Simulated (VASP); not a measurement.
# Where the states of InBi lie

InBi (space group F4̄3m, No. 216), a = 6.767 Å. Calculated in VASP with the r²SCAN functional and spin–orbit coupling (9 × 9 × 9 k-points). The cell is a computed one from the Materials Project. Zero is the Fermi level.

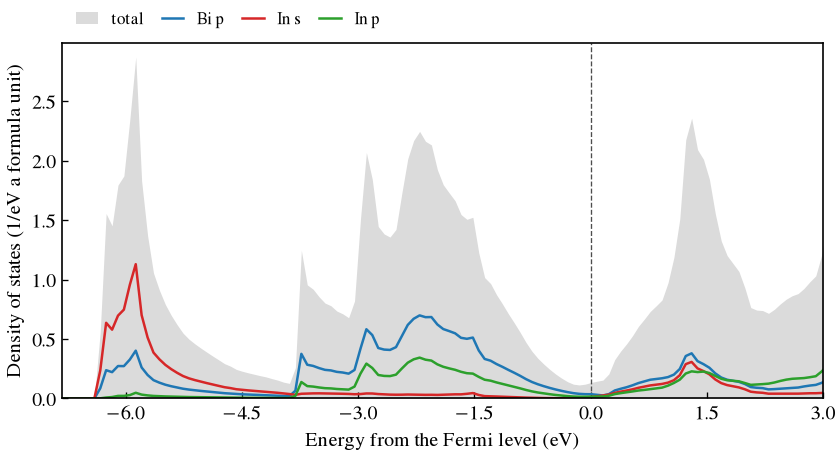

The density of states at the Fermi level is 0.13 per eV and formula unit. That is little: over the 2 eV below, the mean is 0.79, so the Fermi level sits in a dip. From about −6.3 eV up to zero the filled states follow one another without a break and hold 6 electrons a formula unit. The run's other 22 electrons a formula unit lie deeper. The curves by orbital count only what lies inside spheres round the atoms. The structure is taken as given: this run doesn't tell whether it is the form that the compound takes at room conditions.

Measured cost: 5 min on 2 MPI ranks of Intel Xeon Platinum 8488C (Sapphire Rapids), shared host (VASP, SCF and DOS, r2SCAN, spin-orbit, InBi, 2 atoms, k-mesh 9×9×9, cutoff 400 eV).
